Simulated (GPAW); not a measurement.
**HgS (Cinnabar): changed settings of a GW run in GPAW**

Aim: change inputs of a GW run on HgS (Cinnabar) and see what moves.

Main program and level: GPAW 26.7.0; PBE and many-body steps on it, plane waves.

### Step 1. Starting point

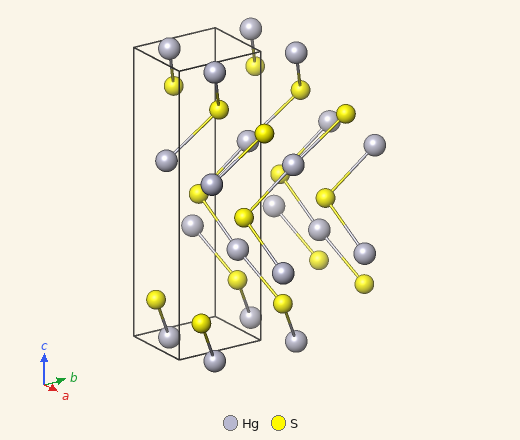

The starting structure, seen slightly off an axis (mercury light grey, sulfur yellow). 2×2×1 cells are drawn. Some periodic images of atoms are drawn too.

As a file:

```cif
data_structure
_symmetry_space_group_name_H-M 'P 1'
_symmetry_Int_Tables_number 1
_cell_length_a 4.1450
_cell_length_b 4.1450
_cell_length_c 9.4960
_cell_angle_alpha 90.000
_cell_angle_beta 90.000
_cell_angle_gamma 120.000
_cell_volume 141.29
loop_
_atom_site_label
_atom_site_type_symbol
_atom_site_fract_x
_atom_site_fract_y
_atom_site_fract_z
_atom_site_occupancy
Hg1 Hg 0.71980 0.00000 0.66667 1
Hg2 Hg 0.00000 0.71980 0.33333 1
Hg3 Hg 0.28020 0.28020 0.00000 1
S4 S 0.48890 0.00000 0.16667 1
S5 S 0.00000 0.48890 0.83333 1
S6 S 0.51110 0.51110 0.50000 1
```

The cell and positions come from the Crystallography Open Database and are kept as given unless a step says otherwise. Spin-orbit coupling is left out unless a step names it.

### Step 2. Base

This step: GPAW 26.7.0; G0W0 on PBE, plane waves, PAW.

G0W0 replaces the xc potential by the self-energy, built once from these orbitals. Only a window of levels is corrected, while the sums run over the empty bands that the input names.

run.py

```python
import json
import numpy as np
from gpaw.mpi import world
from gpaw.response.g0w0 import G0W0

gw = G0W0('full.gpw',
    filename='gw',
    kpts=[0],
    bands=(34, 38),
    ecut=50,
    nbands=113,
    integrate_gamma='WS',
    mpa={'npoles': 4, 'wrange': [0, 40], 'varpi': 20.0, 'eta0': 0.01, 'eta_rest': 1.0, 'alpha': 1})
gw.calculate()
res = {mode: {k: v for k, v in r.items() if k != 'sigma_eskwn'}
       for mode, r in gw.all_results.items()}

if world.rank == 0:
    with open('result.json', 'w') as f:
        json.dump(res, f, default=lambda x: x.tolist())
```

The run is started by

```bash
> mpirun -n 4 gpaw python run.py
```

Numbers of over 12 decimals in the logs are rounded to 6 here.

The program printed:

```text
Using integrator: PointIntegrator
FrequencyGridDescriptor(from 0.000+0.010j to 40.000+20.000j eV, 8 points)
Nonperiodic BCs:  [False False False]
Using integrator: PointIntegrator
FrequencyGridDescriptor(from 0.000+0.010j to 40.000+20.000j eV, 8 points)
Nonperiodic BCs:  [False False False]
  ___  _ _ _
 |   || | | |
 | | || | | |
 |__ ||_____|
 |___|

BZ k-points: Symmetries present (total): 2

  [... matrices ...]
18 k-points: 3 x 3 x 2 Monkhorst-Pack grid + [0.000000,0.000000,1/4]
8 k-points in the irreducible part of the Brillouin zone
       k-points in crystal coordinates                weights
   0:     0.00000000    0.00000000    0.00000000          1/18
   1:     0.00000000    0.00000000    0.50000000          1/18
   2:     0.33333333   -0.33333333    0.00000000          2/18
   3:     0.33333333   -0.33333333    0.50000000          2/18
   4:     0.33333333    0.00000000    0.00000000          4/18
   5:     0.33333333    0.00000000    0.50000000          4/18
   6:     0.33333333    0.33333333    0.00000000          2/18
   7:     0.33333333    0.33333333    0.50000000          2/18

Distributing spins, k-points and bands (1 x 1 x 4) over 4 processes
Number of blocks: 1

Quasi particle states:
k-points (IBZ indices): [0]
Band range: (34, 38)
  [... matrices ...]
Computational parameters:
Plane wave cut-off: 50 eV
Number of bands: 113
Coulomb cutoff: None
Broadening: 0.1 eV

fxc modes: GW
Kernel: RPA
Using multipole approximation:
  Number of poles: 4
  Energy range: Re(E[-1]) = 1.470 Hartree
  Imaginary range: Im(E[-1]) = 0.735 Hartree
  Imaginary shift: Im(E[1]) = 0.037 Hartree
  Imaginary Origin shift: Im(E[0])= 0.000 Hartree
Summing all q:

Calculating screened Coulomb potential
No Coulomb truncation
FrequencyGridDescriptor(from 0.000+0.010j to 40.000+20.000j eV, 8 points)
Removing empty qpoint cache files...

Calculating chi0 body with:
    Ground state adapter containing:
    Number of spins: 1
    Number of kpoints: 18
    Number of irreducible kpoints: 8
    Number of completely occupied states: 36
    Number of partially occupied states: 36
    Occupied states memory: 11.6279296875 M / cpu

    Linear response parametrization:
    q_c: [0.0, 0.0, 0.0]
    Number of frequency points: 8
    Planewave cutoff: 50.0
    Number of bands: 113
    Number of planewaves: 113
    Broadening (eta): 1e-06
    comm.size: 4
    kncomm.size: 4
    blockcomm.size: 1

    Memory estimate of potentially large arrays:
        chi0_wGG: 1.558716 M / cpu
Integrating chi0 body.

Symmetries of q_c:
    Direct symmetries (Uq -> q): 2
    Indirect symmetries (TUq -> q): 2
In total 4 allowed symmetries.

  [... matrices ...]
8 groups of equivalent kpoints. 55.555556% reduction.

Integral kind: response function
Integrating chi0 head and wings.

Symmetries of q_c:
    Direct symmetries (Uq -> q): 2
    Indirect symmetries (TUq -> q): 2
In total 4 allowed symmetries.

  [... matrices ...]
8 groups of equivalent kpoints. 55.555556% reduction.

Integral kind: response function wings

Calculating chi0 body with:
    Ground state adapter containing:
    Number of spins: 1
    Number of kpoints: 18
    Number of irreducible kpoints: 8
    Number of completely occupied states: 36
    Number of partially occupied states: 36
    Occupied states memory: 11.6279296875 M / cpu

[... the further q-points ...]

Results:
f:      Occupation numbers
eps:     KS-eigenvalues [eV]
vxc:     KS vxc [eV]
exx:     Exact exchange [eV]
sigma:   Self-energies [eV]
dsigma:  Self-energy derivatives
Z:       Renormalization factors
qp:      QP-energies [eV]

k-point 0 (0): (0.000, 0.000, 0.000)                GW
band       f     eps     vxc     exx   sigma  dsigma       Z      qp
                                                                   GW
  34   1.000   4.734 -17.884 -20.786   2.906  -0.325   0.755   4.738
  35   1.000   4.734 -17.884 -20.786   2.906  -0.325   0.755   4.738
  36   0.000   6.205 -18.389 -15.208  -2.136  -0.279   0.782   7.022
  37   0.000   8.138 -13.668  -9.554  -3.223  -0.269   0.788   8.840
```

Elapsed: 43 s, on 4 MPI ranks of Arm Neoverse V1, shared host; peak memory 1.4 GiB.

This step gave:

* G0W0 gap on the points computed: 2.284 eV
* least direct G0W0 gap on the computed points: 2.284 eV
* Z at the valence top: 0.7549
* Z at the conduction bottom: 0.7819
* starting gap on the mesh: 1.470 eV
* k of the valence top: 0, 0, 0
* k of the conduction bottom: 0, 0, 0

The gap on the mesh goes from 1.47 eV to 2.28 eV, a correction of +0.81 eV.

### Step 3. Number of poles

run.py, as its differences from that of step 2:

```diff
@@ -12,3 +12,3 @@
     integrate_gamma='WS',
-    mpa={'npoles': 4, 'wrange': [0, 40], 'varpi': 20.0, 'eta0': 0.01, 'eta_rest': 1.0, 'alpha': 1})
+    mpa={'npoles': 6, 'wrange': [0, 60], 'varpi': 20.0, 'eta0': 0.01, 'eta_rest': 1.0, 'alpha': 1})
 gw.calculate()
```

The run is started by

```bash
> mpirun -n 4 gpaw python run.py
```

The program printed:

```text
Using integrator: PointIntegrator
FrequencyGridDescriptor(from 0.000+0.010j to 60.000+20.000j eV, 12 points)
Nonperiodic BCs:  [False False False]
Using integrator: PointIntegrator
FrequencyGridDescriptor(from 0.000+0.010j to 60.000+20.000j eV, 12 points)
Nonperiodic BCs:  [False False False]
  ___  _ _ _
 |   || | | |
 | | || | | |
 |__ ||_____|
 |___|

BZ k-points: Symmetries present (total): 2

  [... matrices ...]
18 k-points: 3 x 3 x 2 Monkhorst-Pack grid + [0.000000,0.000000,1/4]
8 k-points in the irreducible part of the Brillouin zone
       k-points in crystal coordinates                weights
   0:     0.00000000    0.00000000    0.00000000          1/18
   1:     0.00000000    0.00000000    0.50000000          1/18
   2:     0.33333333   -0.33333333    0.00000000          2/18
[...]
6:     0.33333333    0.33333333    0.00000000          2/18
   7:     0.33333333    0.33333333    0.50000000          2/18

Distributing spins, k-points and bands (1 x 1 x 4) over 4 processes
Number of blocks: 1

Quasi particle states:
k-points (IBZ indices): [0]
Band range: (34, 38)
  [... matrices ...]
Computational parameters:
Plane wave cut-off: 50 eV
Number of bands: 113
Coulomb cutoff: None
Broadening: 0.1 eV

fxc modes: GW
Kernel: RPA
Using multipole approximation:
  Number of poles: 6
  Energy range: Re(E[-1]) = 2.205 Hartree
  Imaginary range: Im(E[-1]) = 0.735 Hartree
  Imaginary shift: Im(E[1]) = 0.037 Hartree
  Imaginary Origin shift: Im(E[0])= 0.000 Hartree
Summing all q:

Calculating screened Coulomb potential
No Coulomb truncation
FrequencyGridDescriptor(from 0.000+0.010j to 60.000+20.000j eV, 12 points)
Removing empty qpoint cache files...

Calculating chi0 body with:
    Ground state adapter containing:
    Number of spins: 1
    Number of kpoints: 18
    Number of irreducible kpoints: 8
    Number of completely occupied states: 36
    Number of partially occupied states: 36
    Occupied states memory: 11.6279296875 M / cpu

    Linear response parametrization:
    q_c: [0.0, 0.0, 0.0]
    Number of frequency points: 12
    Planewave cutoff: 50.0
    Number of bands: 113
    Number of planewaves: 113
    Broadening (eta): 1e-06
    comm.size: 4
    kncomm.size: 4
    blockcomm.size: 1

    Memory estimate of potentially large arrays:
        chi0_wGG: 2.338074 M / cpu
Integrating chi0 body.

Symmetries of q_c:
    Direct symmetries (Uq -> q): 2
    Indirect symmetries (TUq -> q): 2
In total 4 allowed symmetries.

  [... matrices ...]
8 groups of equivalent kpoints. 55.555556% reduction.

Integral kind: response function
Integrating chi0 head and wings.

Symmetries of q_c:
    Direct symmetries (Uq -> q): 2
    Indirect symmetries (TUq -> q): 2
In total 4 allowed symmetries.

  [... matrices ...]
8 groups of equivalent kpoints. 55.555556% reduction.

Integral kind: response function wings

Calculating chi0 body with:
    Ground state adapter containing:
    Number of spins: 1
    Number of kpoints: 18
    Number of irreducible kpoints: 8
    Number of completely occupied states: 36
    Number of partially occupied states: 36
    Occupied states memory: 11.6279296875 M / cpu

[... the further q-points ...]

Results:
f:      Occupation numbers
eps:     KS-eigenvalues [eV]
vxc:     KS vxc [eV]
exx:     Exact exchange [eV]
sigma:   Self-energies [eV]
dsigma:  Self-energy derivatives
Z:       Renormalization factors
qp:      QP-energies [eV]

k-point 0 (0): (0.000, 0.000, 0.000)                GW
band       f     eps     vxc     exx   sigma  dsigma       Z      qp
                                                                   GW
  34   1.000   4.734 -17.884 -20.786   2.901  -0.325   0.755   4.734
  35   1.000   4.734 -17.884 -20.786   2.901  -0.325   0.755   4.734
  36   0.000   6.205 -18.389 -15.208  -2.135  -0.278   0.783   7.023
  37   0.000   8.138 -13.668  -9.554  -3.222  -0.269   0.788   8.840
```

Wall time 46 s (4 MPI ranks); peak memory 1.3 GiB; 3 min of CPU time.

This step gave:

| Property | Result |
| --- | --- |
| G0W0 gap on the points computed | 2.289 eV |
| least direct G0W0 gap on the computed points | 2.289 eV |
| Z at the valence top | 0.7549 |
| Z at the conduction bottom | 0.7826 |
| starting gap on the mesh | 1.470 eV |
| k of the valence top | 0, 0, 0 |
| k of the conduction bottom | 0, 0, 0 |

Against G0W0 in GPAW (3×3×2 mesh, 113 bands, screening to 50 eV, multipole), the gap moves by +0.005 eV.

### Step 4. Side by side

Times are wall times on 4 MPI ranks of Arm Neoverse V1, shared host, good to a factor of about two.

| run | mesh | bands | screening cutoff (eV) | DFT gap (eV) | gap on the mesh (eV) | direct (eV) | time |
| --- | --- | --- | --- | --- | --- | --- | --- |
| base | 3×3×2 | 113 | 50 | 1.470 | 2.284 | 2.284 | 43 s |
| number of poles | 3×3×2 | 113 | 50 | 1.470 | 2.289 | 2.289 | 46 s |

### Step 5. Results

```json
{
 "base": "2.284 eV",
 "number of poles": "2.289 eV",
 "known limits": "not at the basis limit; no spin-orbit coupling; coarse k mesh"
}
```

What this shows: Number of poles: +0.005 eV against base. Bands and cutoff are finite, so the gap is not at the basis limit. The miss can reach some tenths of an eV and take either sign; the mesh is an error of its own. These stock PAW sets were not made for GW. In the G0W0 runs levels were corrected at 1 k point alone, so a gap called «on the mesh» is the least over those, and an edge elsewhere would be missed. The 3×3×2 mesh is coarse for this cell, which bears on the long-range parts of exchange and screening. The many-body steps are scalar-relativistic: spin-orbit coupling is not in them.

[Paths, hosts, dates, memory and timing lines, banners, echoed tables and standing remarks are left out of the program output.]

[Logs are printed without paths, hosts, clocks, repeated set-up lines and the standing remarks that a program may print on its own settings, such as how far it seeks lower states.]

[Runs of the session that timed out or met a known fault of the program may be left out.]

[Hosts, paths, dates, database ids (printed as entryN), source tags and the programs' standing remarks are cut or masked in the printed files.]
